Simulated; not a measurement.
# Relaxation around Ru on the Al site in AlH₃

Ru on the Al site in AlH₃, a crystal with space group Fd3̄m: neutral, in a supercell of 64 atoms whose total spin moment was set to 3 μB. The atoms were relaxed with r²SCAN.

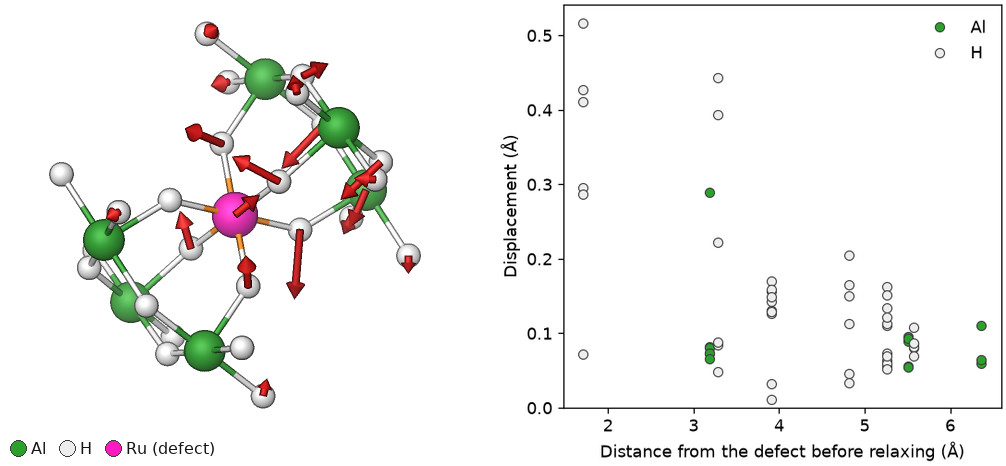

Left: the surroundings of the defect before relaxing, with arrows 3 times as long as the displacements. Right: how far each other atom moves.

The nearest neighbours of the Ru atom are six H. Some of them move toward it and others away: H from 1.71 Å to 1.68–1.90 Å. Most of their motion is sideways: the closest two of them approach each other from 2.36 to 2.14 Å. Ru itself leaves the site's centre by 0.23 Å. The largest displacement of another atom is 0.52 Å; beyond 4.5 Å, half the shortest distance between a defect and its periodic image, no atom moves by more than 0.21 Å.

The run (relaxation of atoms, r2SCAN, spin-polarised, Al15H48Ru, 64 atoms, k-mesh 1×1×1, cutoff 500 eV) took 2.7 min on 4 threads of Arm Neoverse V2, shared host.
